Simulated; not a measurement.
# AlRh: electron bands, by element

AlRh in the cubic space group Pm3̄m, a = 2.977 Å. Computed with r²SCAN (a plane-wave cutoff of 500 eV and 14 × 14 × 14 k-points). The size of the dots shows how much of each state lies on each element, as shares of the weight projected on atoms.

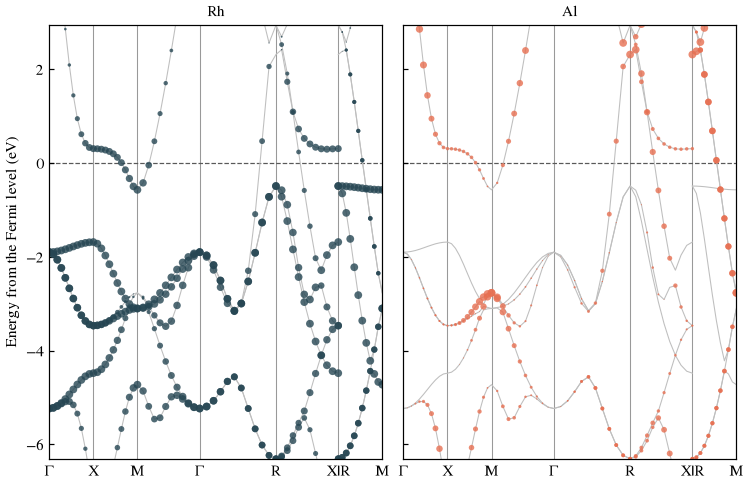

Within 0.3 eV of the Fermi level the states on these lines have 69 % of their weight on Rh and 31 % on Al. The run leaves out spin–orbit coupling, which splits some of these bands by up to a few tenths of an eV. Whether AlRh takes this structure at room conditions isn't tested here.

Run time: 3.9 s on 4 threads of AMD EPYC 7B13 (Zen 3), shared host (SCF, bands and DOS, r2SCAN, AlRh, 2 atoms, k-mesh 14×14×14, cutoff 500 eV, dense mesh 18×18×18).
